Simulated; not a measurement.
**Single-point calculation, with input and output: K2Ca**

System: K2Ca (Fd-3m, 6 atoms in the cell).
Method: DFT, PBE, plane waves, PAW, no spin polarisation.

The structure derives from an entry of the Crystallography Open Database. Figures and captions count atoms from 1; the log counts them from 0 in places.

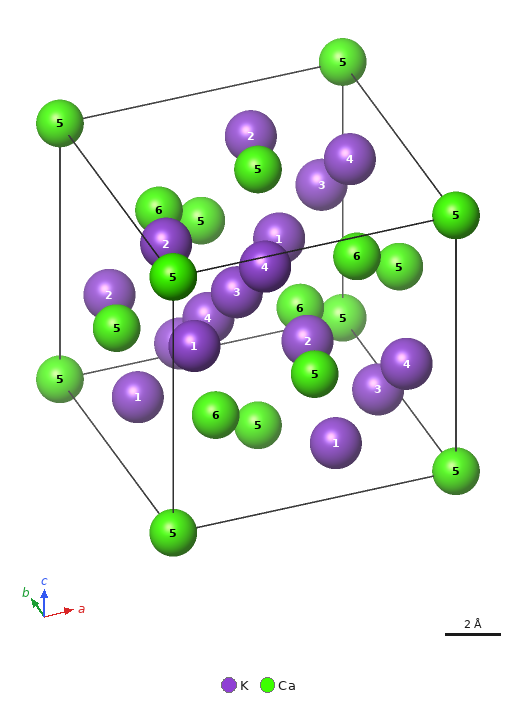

Figure 1. The structure as given in the input (spheres-only view of the cell 4 times as large as that of the calculation, set on its symmetry axes, seen at an oblique angle; atoms are numbered from 1 in the order of the input).

**Results in brief**

- outcome: converged
- space group (tolerance 0.01 Å): Fd-3m (227)
- electrons treated: 56
- free energy: −9783.4519 eV
- Fermi energy: 2.826 eV
- gap on the k-point mesh: none (metallic)
- pressure: 0.00 GPa
- largest force (length of the vector): under 0.001 eV/Å
- hardware: 2 threads of Arm Neoverse V2, 24 GiB of memory available, shared host
- wall time: 5 s (CPU time 9.8 s)
- peak memory: 0.65 GiB

**Remarks**

Settings chosen away from the usual ones: basis.ecutwfc set to 450 eV (from 420).

**Input file**
```yaml
crystal:
  lattice:
    - [0.0, 5.6079520029, 5.6079520029]
    - [5.6079520029, 0.0, 5.6079520029]
    - [5.6079520029, 5.6079520029, 0.0]
  atoms:
    - { symbol: K, position: [0.625, 0.625, 0.625] }
    - { symbol: K, position: [0.125, 0.625, 0.625] }
    - { symbol: K, position: [0.625, 0.625, 0.125] }
    - { symbol: K, position: [0.625, 0.125, 0.625] }
    - { symbol: Ca, position: [0.0, 0.0, 0.0] }
    - { symbol: Ca, position: [0.25, 0.25, 0.25] }
basis:
  ecutwfc: "450 eV"
kpoints:
  mp_grid: { grid: [6, 6, 6] }
hamiltonian:
  xc: pbe
scf:
  occupations: { method: gaussian, width: 0.1 }
output:
  forces: true
  eigenvalues: true
  stress: true
```

Launch command:
```bash
dft run input.yaml --threads 2 --pin off --max-ram 5120MiB --backend cpu --events-out ev --progress --plain --runs-dir out
```

**Output**
```
Engine: dft, aarch64-unknown-linux-gnu
Pseudopotentials: kind: paw
Pseudopotential: K, paw, valence charge 9, recommended cutoff 420 eV (normal), K.paw
Pseudopotential: Ca, paw, valence charge 10, recommended cutoff 420 eV (normal), Ca.paw
Functional definition: PBE
  parameter kappa = 0.804
  parameter beta = 0.06672455060314922
  exchange = pbe_x(kappa = kappa, mu = beta*pi^2/3)
  correlation = pbe_c(beta = beta)
Crystal: 6 atoms, lattice volume = 352.730 Å³
Basis set: ecut = 450 eV, 7727 PW (Γ), exchange–correlation on 120×120×120 points (8 copies of the dense FFT grid, shifted against one another)
Bands: 34, of which v1, the nominal top of the filled ones, is band 28 counted from 1 (27 counted from 0)
Symmetry: 48 space group operations
Space group: Fd-3m (ITA 227), of the structure as read, at distance tolerance 7.1e-5 Å
k-points: 16 of 216
Non-local potential: K, projectors of the file, l = 0: 3, l = 1: 2, l = 2: 2
Non-local potential: Ca, projectors of the file, l = 0: 3, l = 1: 2, l = 2: 2
PAW form: soft (Blöchl's): semilocal exchange-correlation on the pseudo side does not see the compensation charge
PAW one-centre angular grid: K, 110 points (default); XC on 64 Gauss nodes
PAW one-centre angular grid: Ca, 110 points (default); XC on 64 Gauss nodes
Initial density: superposition of atomic densities (neutral atoms: chi_scale 0, normalization atom), corrected by the library's trained network
Initial wavefunctions: pseudopotential atomic-orbital guess
Functional: x = pbe(κ = 0.804, μ = 0.2195149727645171), c = pbe(β = 0.06672455060314922)
SCF iter   1: F=—  HF=-9783.446309 eV  |F-HF|=—  |Δ(HF+E_count)|=         —  Δρ=1.04e-3  dr2=8.79e-3  ethr=1.77e-3  ⟨swp⟩=9.9  Hψ=2704  notcnv=0
preconditioner: auto → Kerker (q_TF=auto, 2.008 Å⁻¹)  [metal: Δε(μ)=0.035 eV  Ē_g=1.797 eV  σ=0.100 eV  W_gap=0.19  n_scr=58 (ndim 8)  ℏωp=5.6 eV  f_vac=0.000  D(μ)=6.91/eV (n_scr^D=50)]
SCF iter   2: F=—  HF=-9783.452018 eV  |F-HF|=—  |Δ(HF+E_count)|=   5.71e-3  Δρ=4.63e-4  dr2=1.90e-3  ethr=1.57e-5  ⟨swp⟩=3.6  Hψ=1215  notcnv=0
SCF iter   3: F=—  HF=-9783.451991 eV  |F-HF|=—  |Δ(HF+E_count)|=   2.69e-5  Δρ=2.32e-4  dr2=5.54e-4  ethr=3.39e-6  ⟨swp⟩=2.0  Hψ=608  notcnv=0
SCF iter   4: F=—  HF=-9783.451974 eV  |F-HF|=—  |Δ(HF+E_count)|=   1.66e-5  Δρ=9.47e-5  dr2=1.03e-4  ethr=9.90e-7  ⟨swp⟩=2.0  Hψ=608  notcnv=0
SCF iter   5: F=—  HF=-9783.451970 eV  |F-HF|=—  |Δ(HF+E_count)|=   3.75e-6  Δρ=5.03e-5  dr2=3.53e-5  ethr=1.84e-7  ⟨swp⟩=1.2  Hψ=543  notcnv=0
SCF iter   6: F=—  HF=-9783.451886 eV  |F-HF|=—  |Δ(HF+E_count)|=   8.45e-5  Δρ=2.16e-5  dr2=7.34e-6  ethr=6.30e-8  ⟨swp⟩=1.7  Hψ=558  notcnv=0  defer=3
SCF iter   7: F=—  HF=-9783.451884 eV  |F-HF|=—  |Δ(HF+E_count)|=   1.44e-6  Δρ=1.21e-5  dr2=1.72e-6  ethr=1.31e-8  ⟨swp⟩=1.9  Hψ=574  notcnv=0  defer=3
SCF iter   8: F=—  HF=-9783.451884 eV  |F-HF|=—  |Δ(HF+E_count)|=   4.20e-7  Δρ=3.90e-6  dr2=2.11e-7  ethr=3.07e-9  ⟨swp⟩=2.2  Hψ=677  notcnv=0  defer=3
SCF iter   9: F=-9783.451884 eV  HF=-9783.451884 eV  |F-HF|=5.04e-9  |Δ(HF+E_count)|=   5.31e-8  Δρ=1.01e-6  dr2=1.21e-8  ethr=1.79e-10  ⟨swp⟩=8.6  Hψ=2137  notcnv=0
SCF 1 converged in 9 iterations: F = -9783.451884 eV  dr2 = 1.21e-8
  greatest PAW one-centre occupation: 0.996 electrons in one spin orbital (limit 2), on the Ca atom at site 5 (counted from 0), in its partial waves of l = 0
SCF converged after 9 iterations
Free energy (F): -9783.451884 eV
Harris-Foulkes:  -9783.451884 eV  (|F-HF|=5.04e-9)
Internal energy: -9783.417130 eV  (E = F + TS)
E sigma→0 (E₀):  -9783.434507 eV
Entropy (-TS):   -0.034754 eV (-5.792 meV/atom)
Fermi energy:    2.826128 eV
--- Per-component energies (eV) ---
  E_band       = -939.412796
  E_kinetic    = 1556.368142
  E_local      = -4739.194056  (includes V_loc(G=0)·N_el)
  E_nonlocal   = 179.207757
  E_hartree    = 1648.982766
  E_xc         = -805.474465
  E_vxc        = -989.135594  (∫ρ·V_xc dr)
  E_paw        = -4843.851809  (= ΣΔE_a)
  E_vpaw       = -244.629390  (= ΣTr[D̂ρ^β])
  E_aug_tail   = -0.000022  (compensation charges beyond the density's cutoff)
  E_ewald      = -2779.455443
  E_smearing   = -0.034754  (= −TS)
  E_closure    = 0.000000  (closes the sum)
  Σ components = -9783.451884   (vs F -9783.451884, Δ=0.00e0)
--- Forces (eV/Å), atoms counted from 1 ---
  atom   1  K      0.00000000    -0.00000000     0.00000000
  atom   2  K      0.00000000    -0.00000000    -0.00000000
  atom   3  K      0.00000000    -0.00000000    -0.00000000
  atom   4  K      0.00000000    -0.00000000     0.00000000
  atom   5  Ca    -0.00000000     0.00000000    -0.00000000
  atom   6  Ca    -0.00000000     0.00000000    -0.00000000
  max |Σ_I F_I| component: 7.23e-19 eV/Å
--- Stress (GPa, compression-positive) ---
        0.003703      -0.000000       0.000000
       -0.000000       0.003703       0.000000
        0.000000      -0.000000       0.003703
  P = ⅓ Tr σ = 0.0037 GPa (0.037 kbar)
--- Band table (eV; the first three rows and the last of 16) ---
  k-point 0: bands = ["-40.4730", "-40.4727", "-29.1034", "-29.0789", "-29.0789", "-29.0789", "-21.4135", "-21.4135", "-21.4135", "-21.4107", "-21.4107", "-21.4107", "-12.8473", "-12.6626", "-12.6626", "-12.6626", "-12.5927", "-12.5927", "-12.5105", "-12.5105", "-12.5105", "-12.4929", "-12.4929", "-12.4929", "-0.0455", "3.0714", "3.0714", "3.0714", "3.1917", "3.3922", "3.3922", "3.3922", "3.6175", "3.6466"]
  k-point 1: bands = ["-40.4730", "-40.4728", "-29.1022", "-29.0801", "-29.0789", "-29.0789", "-21.4136", "-21.4136", "-21.4134", "-21.4108", "-21.4106", "-21.4106", "-12.8350", "-12.6617", "-12.6575", "-12.6575", "-12.5899", "-12.5899", "-12.5251", "-12.5136", "-12.5136", "-12.4981", "-12.4981", "-12.4929", "0.0676", "2.4486", "2.9518", "3.0430", "3.0430", "3.4297", "3.4297", "3.5477", "3.5477", "3.6886"]
  k-point 2: bands = ["-40.4730", "-40.4728", "-29.0993", "-29.0831", "-29.0789", "-29.0789", "-21.4137", "-21.4137", "-21.4133", "-21.4109", "-21.4105", "-21.4105", "-12.8069", "-12.6579", "-12.6470", "-12.6470", "-12.5791", "-12.5791", "-12.5597", "-12.5304", "-12.5304", "-12.5032", "-12.5032", "-12.4929", "0.3952", "1.6654", "2.7339", "3.0291", "3.0291", "3.2447", "3.2447", "3.7196", "3.7247", "3.7247"]
  k-point 15: bands = ["-40.4729", "-40.4729", "-29.0912", "-29.0912", "-29.0789", "-29.0789", "-21.4139", "-21.4139", "-21.4121", "-21.4121", "-21.4103", "-21.4103", "-12.7275", "-12.7275", "-12.6130", "-12.6130", "-12.5798", "-12.5798", "-12.5610", "-12.5610", "-12.5309", "-12.5309", "-12.5083", "-12.5083", "1.2836", "1.2836", "1.9242", "1.9242", "3.1439", "3.1439", "3.6902", "3.6902", "3.9963", "3.9963"]
```

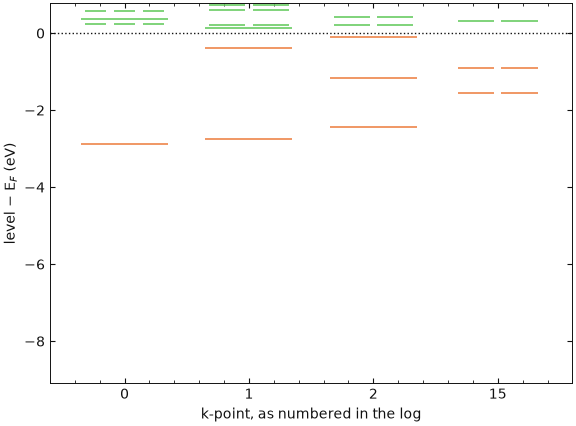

Figure 2. Kohn–Sham levels near the Fermi level (dotted) at the few k-points that the log prints; levels within 0.02 eV of each other stand side by side. The system is metallic on the full mesh.
